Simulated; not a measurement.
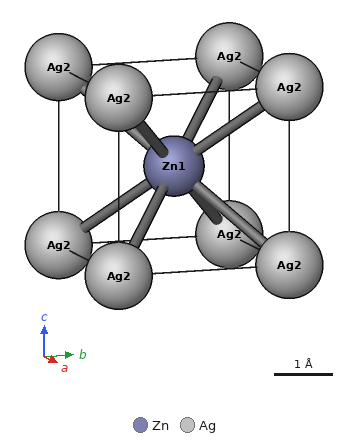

Fig. 1: The starting structure (ball-and-stick view of the cell of the calculation, seen slightly off an axis; atoms are numbered from 1 in the order of the input).

**Geometry relaxation of ZnAg**

ZnAg (Pm-3m, 2 atoms in the cell), computed with DFT, PBEsol, PAW with the program's default frozen-core files, scalar-relativistic, no spin polarisation.

The structure derives from an entry of the Crystallography Open Database. It belongs to a series of runs on one base structure; here: cell and atoms relaxed, PAW files. Figures and captions count atoms from 1; the log counts them from 0 in places.

## What the program printed
```
Engine: dft, x86_64-unknown-linux-gnu
Pseudopotentials: kind: paw
Pseudopotential: Zn, paw, valence charge 12, recommended cutoff 420 eV (normal), Zn.paw
Pseudopotential: Ag, paw, valence charge 19, recommended cutoff 420 eV (normal), Ag.paw
Functional definition: PBEsol
  exchange = pbesol_x
  correlation = pbesol_c
Crystal: 2 atoms, lattice volume = 31.435 Å³
Basis set: ecut = 420 eV, 619 PW (Γ), exchange–correlation on 48×48×48 points (8 copies of the dense FFT grid, shifted against one another)
Bands: 20, of which v1, the nominal top of the filled ones, is band 16 counted from 1 (15 counted from 0)
Symmetry: 48 space group operations
Space group: Pm-3m (ITA 221), of the structure as read, at distance tolerance 3.2e-5 Å
k-points: 84 of 2197
Non-local potential: Zn, projectors of the file, l = 0: 2, l = 1: 2, l = 2: 3, l = 3: 1
Non-local potential: Ag, projectors of the file, l = 0: 3, l = 1: 2, l = 2: 2, l = 3: 1
PAW form: soft (Blöchl's): semilocal exchange-correlation on the pseudo side does not see the compensation charge
PAW frozen core: Zn, regenerated for the run's functional, and the local potential with it (the file was generated under x = pbe(κ = 0.804, μ = 0.2195149727645171), c = pbe(β = 0.06672455060314922))
PAW frozen core: Ag, regenerated for the run's functional, and the local potential with it (the file was generated under x = pbe(κ = 0.804, μ = 0.2195149727645171), c = pbe(β = 0.06672455060314922))
PAW one-centre angular grid: Zn, 590 points (default); XC on 64 Gauss nodes
PAW one-centre angular grid: Ag, 590 points (default); XC on 64 Gauss nodes
Initial density: superposition of atomic densities (neutral atoms: chi_scale 0, normalization atom), corrected by the library's trained network
Initial wavefunctions: pseudopotential atomic-orbital guess
Functional: x = pbesol(κ = 0.804, μ = 0.12345679012345678), c = pbesol(β = 0.046)
SCF iter   1: F=—  HF=-10803.273885 eV  |F-HF|=—  |Δ(HF+E_count)|=         —  Δρ=7.98e-3  dr2=1.68e-2  ethr=1.77e-3  ⟨swp⟩=5.5  Hψ=7122  notcnv=0
preconditioner: auto → none  [metal: Δε(μ)=0.031 eV  Ē_g=12.676 eV  σ=0.050 eV  W_gap=0.15  n_scr=6 (ndim 8)  ℏωp=31.8 eV  f_vac=0.000  D(μ)=0.77/eV (n_scr^D=6)  sad-step TF]
SCF iter   2: F=—  HF=-10803.270045 eV  |F-HF|=—  |Δ(HF+E_count)|=   3.84e-3  Δρ=1.74e-3  dr2=7.43e-4  ethr=5.43e-5  ⟨swp⟩=2.9  Hψ=3831  notcnv=0  defer=27
SCF iter   3: F=—  HF=-10803.269913 eV  |F-HF|=—  |Δ(HF+E_count)|=   1.31e-4  Δρ=1.50e-3  dr2=4.06e-4  ethr=2.40e-6  ⟨swp⟩=2.0  Hψ=2608  notcnv=0  defer=27
SCF iter   4: F=—  HF=-10803.269814 eV  |F-HF|=—  |Δ(HF+E_count)|=   9.89e-5  Δρ=3.73e-4  dr2=1.28e-5  ethr=1.31e-6  ⟨swp⟩=2.0  Hψ=2582  notcnv=0  defer=27
SCF iter   5: F=—  HF=-10803.269805 eV  |F-HF|=—  |Δ(HF+E_count)|=   8.99e-6  Δρ=1.49e-4  dr2=1.81e-6  ethr=4.14e-8  ⟨swp⟩=2.0  Hψ=2599  notcnv=0  defer=27
SCF iter   6: F=—  HF=-10803.269806 eV  |F-HF|=—  |Δ(HF+E_count)|=   7.47e-7  Δρ=2.91e-5  dr2=6.41e-8  ethr=3.23e-10  ⟨swp⟩=3.1  Hψ=7162  notcnv=0
SCF iter   7: F=-10803.269806 eV  HF=-10803.269806 eV  |F-HF|=0.00e0  |Δ(HF+E_count)|=   2.54e-8  Δρ=3.14e-6  dr2=6.54e-10  ethr=2.07e-10  ⟨swp⟩=4.0  Hψ=5572  notcnv=0
SCF 1 converged in 7 iterations: F = -10803.269806 eV  dr2 = 6.54e-10
  greatest PAW one-centre occupation: 1.001 electrons in one spin orbital (limit 2), on the Ag atom at site 1 (counted from 0), in its partial waves of l = 0
relax step   1: F+E_penalty+E_count = -10803.26980625 eV  Δ(F+E_penalty+E_count) = +0.000e0 eV  max|allowed force component| = 1.374e-29 eV/Å  Δτ_max = 0.0000 Å  P = -3.822 GPa  Ω = 31.435 Å³  (7 SCF iters, dr2 threshold 1.00e-7 eV, accepted)
Crystal: 2 atoms, lattice volume = 30.016 Å³
Basis set: ecut = 420 eV, 587 PW (Γ), exchange–correlation on 48×48×48 points (8 copies of the dense FFT grid, shifted against one another)
Initial density: handed on by an earlier stage of this run
Initial wavefunctions: those handed on with the density
iter 1 solved again at ethr=4.28e-5 eV; its pass at ethr=3.10e-3 eV (dr2=1.33e-2 eV) is discarded
SCF iter   1: F=—  HF=-10803.287304 eV  |F-HF|=—  |Δ(HF+E_count)|=         —  Δρ=5.86e-3  dr2=1.34e-2  ethr=4.28e-5  ⟨swp⟩=1.0  Hψ=8954  notcnv=0
preconditioner: auto → none  [metal: Δε(μ)=0.019 eV  Ē_g=13.063 eV  σ=0.050 eV  W_gap=0.10  n_scr=6 (ndim 8)  ℏωp=32.5 eV  f_vac=0.000  D(μ)=0.76/eV (n_scr^D=6)]
SCF iter   2: F=—  HF=-10803.285144 eV  |F-HF|=—  |Δ(HF+E_count)|=   2.16e-3  Δρ=4.90e-3  dr2=5.74e-3  ethr=4.28e-5  ⟨swp⟩=2.2  Hψ=3158  notcnv=0
SCF iter   3: F=—  HF=-10803.283586 eV  |F-HF|=—  |Δ(HF+E_count)|=   1.56e-3  Δρ=8.68e-4  dr2=1.27e-4  ethr=1.85e-5  ⟨swp⟩=2.1  Hψ=2674  notcnv=0  defer=6
SCF iter   4: F=—  HF=-10803.283548 eV  |F-HF|=—  |Δ(HF+E_count)|=   3.85e-5  Δρ=5.13e-4  dr2=4.66e-5  ethr=4.09e-7  ⟨swp⟩=2.0  Hψ=3058  notcnv=0  defer=6
SCF iter   5: F=—  HF=-10803.283531 eV  |F-HF|=—  |Δ(HF+E_count)|=   1.68e-5  Δρ=5.28e-5  dr2=3.59e-7  ethr=1.50e-7  ⟨swp⟩=2.1  Hψ=2247  notcnv=0  defer=7
SCF iter   6: F=-10803.283531 eV  HF=-10803.283531 eV  |F-HF|=9.03e-9  |Δ(HF+E_count)|=   1.98e-7  Δρ=1.31e-5  dr2=3.25e-8  ethr=6.45e-10  ⟨swp⟩=4.0  Hψ=5790  notcnv=0
SCF 2 converged in 6 iterations: F = -10803.283531 eV  dr2 = 3.25e-8
relax step   2: F+E_penalty+E_count = -10803.28353097 eV  Δ(F+E_penalty+E_count) = -1.372e-2 eV  max|allowed force component| = 2.038e-30 eV/Å  Δτ_max = 0.0000 Å  P = +1.109 GPa  Ω = 30.016 Å³  energy of the carried Pulay correction = +6.222e-4 eV  (6 SCF iters, dr2 threshold 2.00e-7 eV, accepted)
Crystal: 2 atoms, lattice volume = 30.324 Å³
iter 1 solved again at ethr=1.83e-6 eV; its pass at ethr=3.10e-3 eV (dr2=5.66e-4 eV) is discarded
SCF iter   1: F=—  HF=-10803.284562 eV  |F-HF|=—  |Δ(HF+E_count)|=         —  Δρ=1.31e-3  dr2=6.85e-4  ethr=1.83e-6  ⟨swp⟩=2.0  Hψ=8894  notcnv=0
preconditioner: auto → none  [metal: Δε(μ)=0.040 eV  Ē_g=13.025 eV  σ=0.050 eV  W_gap=0.20  n_scr=6 (ndim 8)  ℏωp=32.3 eV  f_vac=0.000  D(μ)=0.76/eV (n_scr^D=6)]
SCF iter   2: F=—  HF=-10803.284456 eV  |F-HF|=—  |Δ(HF+E_count)|=   1.06e-4  Δρ=1.10e-3  dr2=2.90e-4  ethr=1.83e-6  ⟨swp⟩=2.0  Hψ=2884  notcnv=0
SCF iter   3: F=—  HF=-10803.284375 eV  |F-HF|=—  |Δ(HF+E_count)|=   8.14e-5  Δρ=1.96e-4  dr2=6.94e-6  ethr=9.35e-7  ⟨swp⟩=2.0  Hψ=2195  notcnv=0
SCF iter   4: F=—  HF=-10803.284361 eV  |F-HF|=—  |Δ(HF+E_count)|=   1.40e-5  Δρ=1.17e-4  dr2=2.48e-6  ethr=2.24e-8  ⟨swp⟩=2.0  Hψ=2951  notcnv=0
SCF iter   5: F=-10803.284360 eV  HF=-10803.284360 eV  |F-HF|=7.86e-9  |Δ(HF+E_count)|=   9.10e-7  Δρ=1.18e-5  dr2=1.90e-8  ethr=6.45e-10  ⟨swp⟩=3.1  Hψ=6721  notcnv=0
SCF 3 converged in 5 iterations: F = -10803.284360 eV  dr2 = 1.90e-8
relax step   3: F+E_penalty+E_count = -10803.28436001 eV  Δ(F+E_penalty+E_count) = -8.290e-4 eV  max|allowed force component| = 1.800e-30 eV/Å  Δτ_max = 0.0000 Å  P = -0.090 GPa  Ω = 30.324 Å³  energy of the carried Pulay correction = +4.847e-4 eV  (5 SCF iters, dr2 threshold 2.00e-7 eV, accepted)
Crystal: 2 atoms, lattice volume = 30.301 Å³
iter 1 solved again at ethr=1.09e-8 eV; its pass at ethr=3.10e-3 eV (dr2=3.37e-6 eV) is discarded
SCF iter   1: F=—  HF=-10803.284379 eV  |F-HF|=—  |Δ(HF+E_count)|=         —  Δρ=9.97e-5  dr2=3.97e-6  ethr=1.09e-8  ⟨swp⟩=2.0  Hψ=8691  notcnv=0
preconditioner: auto → none  [metal: Δε(μ)=0.040 eV  Ē_g=13.023 eV  σ=0.050 eV  W_gap=0.20  n_scr=6 (ndim 8)  ℏωp=32.4 eV  f_vac=0.000  D(μ)=0.77/eV (n_scr^D=6)]
SCF iter   2: F=—  HF=-10803.284378 eV  |F-HF|=—  |Δ(HF+E_count)|=   8.98e-7  Δρ=8.30e-5  dr2=1.66e-6  ethr=1.09e-8  ⟨swp⟩=2.0  Hψ=2878  notcnv=0
SCF iter   3: F=—  HF=-10803.284377 eV  |F-HF|=—  |Δ(HF+E_count)|=   4.54e-7  Δρ=1.34e-5  dr2=3.76e-8  ethr=5.34e-9  ⟨swp⟩=2.0  Hψ=2181  notcnv=0
SCF iter   4: F=-10803.284377 eV  HF=-10803.284377 eV  |F-HF|=1.63e-8  |Δ(HF+E_count)|=   1.51e-8  Δρ=9.18e-6  dr2=1.43e-8  ethr=6.60e-11  ⟨swp⟩=4.0  Hψ=5799  notcnv=0
SCF 4 converged in 4 iterations: F = -10803.284377 eV  dr2 = 1.43e-8
relax step   4: F+E_penalty+E_count = -10803.28437715 eV  Δ(F+E_penalty+E_count) = -1.714e-5 eV  max|allowed force component| = 1.183e-30 eV/Å  Δτ_max = 0.0000 Å  P = -0.002 GPa  Ω = 30.301 Å³  energy of the carried Pulay correction = +4.952e-4 eV  (4 SCF iters, dr2 threshold 2.05e-8 eV, accepted)
Initial wavefunctions: pseudopotential atomic-orbital guess (no wavefunctions were taken with the density)
iter 1 solved again at ethr=2.58e-8 eV; its pass at ethr=3.10e-3 eV (dr2=8.00e-6 eV) is discarded
SCF iter   1: F=—  HF=-10803.283843 eV  |F-HF|=—  |Δ(HF+E_count)|=         —  Δρ=8.35e-5  dr2=5.39e-7  ethr=2.58e-8  ⟨swp⟩=3.1  Hψ=11869  notcnv=0
SCF iter   2: F=—  HF=-10803.283848 eV  |F-HF|=—  |Δ(HF+E_count)|=   5.58e-6  Δρ=7.52e-5  dr2=7.58e-7  ethr=1.74e-9  ⟨swp⟩=2.1  Hψ=2698  notcnv=0
SCF iter   3: F=—  HF=-10803.283848 eV  |F-HF|=—  |Δ(HF+E_count)|=   3.95e-8  Δρ=2.35e-5  dr2=9.98e-8  ethr=1.74e-9  ⟨swp⟩=2.0  Hψ=2557  notcnv=0
SCF iter   4: F=—  HF=-10803.283848 eV  |F-HF|=—  |Δ(HF+E_count)|=   8.84e-8  Δρ=8.47e-6  dr2=1.88e-8  ethr=3.22e-10  ⟨swp⟩=2.0  Hψ=2626  notcnv=0
SCF iter   5: F=—  HF=-10803.283848 eV  |F-HF|=—  |Δ(HF+E_count)|=   4.64e-9  Δρ=2.18e-6  dr2=5.37e-10  ethr=6.07e-11  ⟨swp⟩=2.4  Hψ=2464  notcnv=0
SCF iter   6: F=-10803.283848 eV  HF=-10803.283848 eV  |F-HF|=1.82e-12  |Δ(HF+E_count)|=  2.98e-10  Δρ=1.60e-7  dr2=2.78e-12  ethr=1.00e-12  ⟨swp⟩=4.2  Hψ=8048  notcnv=0
SCF 5 converged in 6 iterations: F = -10803.283848 eV  dr2 = 2.78e-12
relax step   5: F+E_penalty+E_count = -10803.28384833 eV  Δ(F+E_penalty+E_count) = +5.288e-4 eV  max|allowed force component| = 2.432e-30 eV/Å  Δτ_max = 0.0000 Å  P = +0.008 GPa  Ω = 30.301 Å³  stress off target by 7.73e-3 GPa  SCF on the basis re-selected at this cell (its energy is not comparable with the rows above)  (6 SCF iters)
```

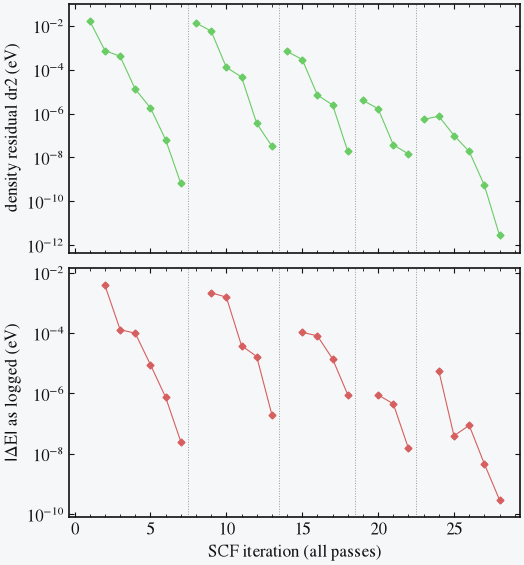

Fig. 2: Convergence of the self-consistent field: density residual dr2 and size of the energy change against the SCF iteration. The dotted lines part the SCF passes of the relaxation: geometry steps, rejected trials and re-solves on a re-selected basis. The 5 passes take 4 to 7 iterations each, 28 in all.

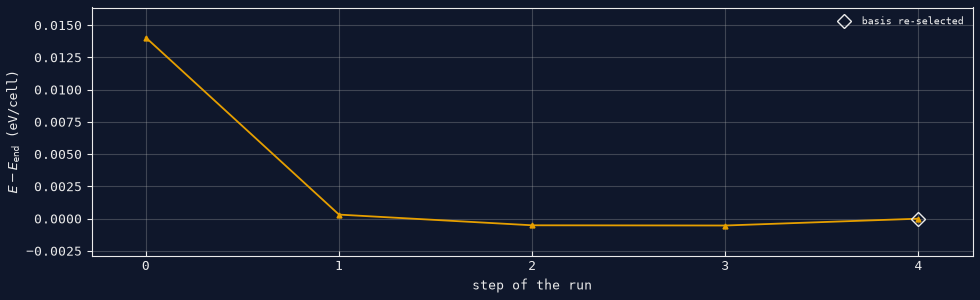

Fig. 3: Progress of the relaxation, step by step (the first geometry is step 0 here and step 1 in the log).

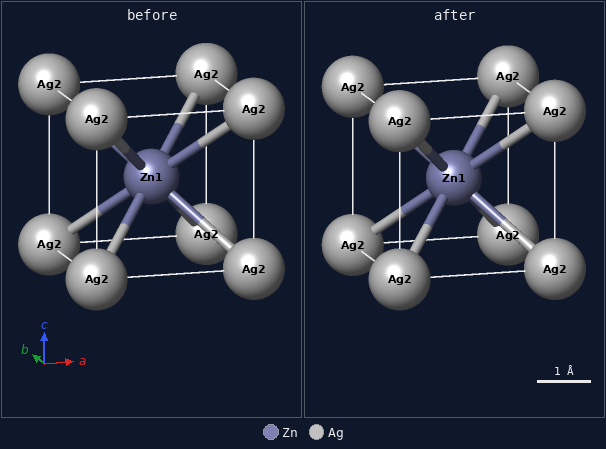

Fig. 4: Before (left) and after (right) the relaxation, at one scale (ball-and-stick view of the cell of the calculation, seen slightly off an axis). The energy falls by 14.6 meV per cell of the calculation in 3 geometry steps. All forces vanish by symmetry, so only the cell relaxes. Pressure: −3.82 GPa at the start and 0.01 GPa at the end. No atom moves by more than 0.005 Å relative to the cell. Cell: a = b = c 3.156 → 3.118 Å (−1.2 %). Volume −3.6 %. Among the contacts that change: Zn1–Ag2 2.733 → 2.700 Å. The space group stays Pm-3m (No. 221). A last SCF at the same geometry on a re-selected plane-wave basis shifts the energy by +0.5 meV per cell of the calculation. (Atoms are counted from 1 in the order of the input.)

```
basis re-selected at this cell: Δ(F+E_penalty+E_count) = +5.288e-4 eV, ΔP = +0.010 GPa vs the last step (what re-selecting the basis moved, of the pressure what is left beyond the Pulay correction that the steps carried, after the strain that the cell walked since its last selection, with what the two solves' SCF thresholds leave and, on support functions, any second-order correction that the steps lacked; it is no measure of the basis error at this ecutwfc). This SCF's stress stands 7.73e-3 GPa from its target on what of the cell is left free (relax.cell.stress_tol is 5.00e-2 GPa) and its largest allowed force component is 2.43e-30 eV/Å (relax.f_tol is 5.00e-3 eV/Å): within both
SCF converged after 6 iterations
Free energy (F): -10803.283848 eV
Harris-Foulkes:  -10803.283848 eV  (|F-HF|=1.82e-12)
Internal energy: -10803.278056 eV  (E = F + TS)
E sigma→0 (E₀):  -10803.280952 eV
Entropy (-TS):   -0.005792 eV (-2.896 meV/atom)
Fermi energy:    15.601316 eV
--- Per-component energies (eV) ---
  E_band       = -177.148417
  E_kinetic    = 658.913267
  E_local      = -3682.795260  (includes V_loc(G=0)·N_el)
  E_nonlocal   = 694.627745
  E_hartree    = 1621.722913
  E_xc         = -320.601308
  E_vxc        = -288.517436  (∫ρ·V_xc dr)
  E_paw        = -5622.717766  (= ΣΔE_a)
  E_vpaw       = -802.822459  (= ΣTr[D̂ρ^β])
  E_aug_tail   = -0.000099  (compensation charges beyond the density's cutoff)
  E_ewald      = -4153.547642
  E_core_change = 1.120094  (= ΣΔE_core)
  E_smearing   = -0.005792  (= −TS)
  E_closure    = -0.000000  (closes the sum)
  Σ components = -10803.283848   (vs F -10803.283848, Δ=0.00e0)
--- Forces (eV/Å), atoms counted from 1 ---
  atom   1  Zn     0.00000000     0.00000000    -0.00000000
  atom   2  Ag    -0.00000000     0.00000000    -0.00000000
  max |Σ_I F_I| component: 4.60e-30 eV/Å
--- Stress (GPa, compression-positive) ---
        0.007729       0.000000      -0.000000
        0.000000       0.007729      -0.000000
       -0.000000      -0.000000       0.007729
  P = ⅓ Tr σ = 0.0077 GPa (0.077 kbar)
--- Relaxed structure (4 steps of the walk, 4 accepted, 1 SCFs on fresh bases) ---
  F+E_penalty+E_count = -10803.28384833 eV   max|allowed force component| = 2.432e-30 eV/Å   (the final SCF, on the basis selected at the relaxed cell)
  cell:  # Å, volume = 30.3007 Å³
    - [3.1175785431967302, -6.66050772433919e-34, -1.9259299443872354e-34]
    - [-4.092601131822876e-34, 3.1175785431967302, 0.0]
    - [-1.9259299443872354e-34, 0.0, 3.1175785431967302]
  atoms:
    - { symbol: Zn, position: [0.5, 0.5, 0.5] }
    - { symbol: Ag, position: [8.569430302963193e-38, 3.1783539692760143e-37, 1.8066850596313957e-48] }
```

## Trajectory as extended XYZ (Å, eV, eV/Å), 5 frames, from step=1 to step=5
```
2
Lattice="3.1560 0.0000 0.0000 0.0000 3.1560 0.0000 0.0000 0.0000 3.1560" Properties=species:S:1:pos:R:3:forces:R:3 step=1 energy=-10803.26981 pressure_GPa=-3.82
Zn    1.5780    1.5780    1.5780    0.0000   0.0000   0.0000
Ag    0.0000    0.0000    0.0000    0.0000   0.0000   0.0000
2
Lattice="3.1078 0.0000 0.0000 0.0000 3.1078 0.0000 0.0000 0.0000 3.1078" Properties=species:S:1:pos:R:3:forces:R:3 step=2 energy=-10803.28353 pressure_GPa=1.11
Zn    1.5539    1.5539    1.5539    0.0000   0.0000   0.0000
Ag    0.0000    0.0000    0.0000    0.0000   0.0000   0.0000
2
Lattice="3.1184 0.0000 0.0000 0.0000 3.1184 0.0000 0.0000 0.0000 3.1184" Properties=species:S:1:pos:R:3:forces:R:3 step=3 energy=-10803.28436 pressure_GPa=-0.09
Zn    1.5592    1.5592    1.5592    0.0000   0.0000   0.0000
Ag    0.0000    0.0000    0.0000    0.0000   0.0000   0.0000
2
Lattice="3.1176 0.0000 0.0000 0.0000 3.1176 0.0000 0.0000 0.0000 3.1176" Properties=species:S:1:pos:R:3:forces:R:3 step=4 energy=-10803.28438 pressure_GPa=-0.00
Zn    1.5588    1.5588    1.5588    0.0000   0.0000   0.0000
Ag    0.0000    0.0000    0.0000    0.0000   0.0000   0.0000
2
Lattice="3.1176 0.0000 0.0000 0.0000 3.1176 0.0000 0.0000 0.0000 3.1176" Properties=species:S:1:pos:R:3:forces:R:3 step=5 energy=-10803.28385 pressure_GPa=0.01
Zn    1.5588    1.5588    1.5588    0.0000   0.0000   0.0000
Ag    0.0000    0.0000    0.0000    0.0000   0.0000   0.0000
```

This output came from the following input.

## Input file
```yaml
crystal:
  lattice:
    - [3.156, 0.0, 0.0]
    - [0.0, 3.156, 0.0]
    - [0.0, 0.0, 3.156]
  atoms:
    - { symbol: Zn, position: [0.5, 0.5, 0.5] }
    - { symbol: Ag, position: [0.0, 0.0, 0.0] }
kpoints:
  mp_grid: { grid: [13, 13, 13] }
scf:
  occupations: { method: fermi_dirac, width: 0.05 }
hamiltonian:
  xc: pbesol
  pseudopotentials: { kind: paw }
output:
  forces: true
  stress: true
relax:
  f_tol: 0.005
  max_steps: 50
  cell: {}
```

Run as:
```bash
dft run input.yaml --threads 1 --pin off --max-ram 2048MiB --backend cpu --events-out ev --progress --plain --runs-dir out
```

## Key numbers

```json
{"quantity": "outcome", "value": "converged"}
{"quantity": "space group (tolerance 0.01 Å)", "value": "Pm-3m (221)"}
{"quantity": "electrons treated", "value": "31"}
{"quantity": "free energy", "value": "−10803.2838 eV"}
{"quantity": "Fermi energy", "value": "15.601 eV"}
{"quantity": "pressure", "value": "0.01 GPa"}
{"quantity": "final volume", "value": "30.30 Å³"}
{"quantity": "largest force (length of the vector) at the end", "value": "under 0.001 eV/Å"}
{"quantity": "final cell", "value": "a = 3.118 Å, b = 3.118 Å, c = 3.118 Å, α = 90.00°, β = 90.00°, γ = 90.00°"}
{"quantity": "hardware", "value": "1 thread of Intel Xeon (Granite Rapids), 32 GiB of memory available, shared host"}
{"quantity": "wall time", "value": "6.3 s"}
{"quantity": "peak memory", "value": "0.42 GiB"}
```
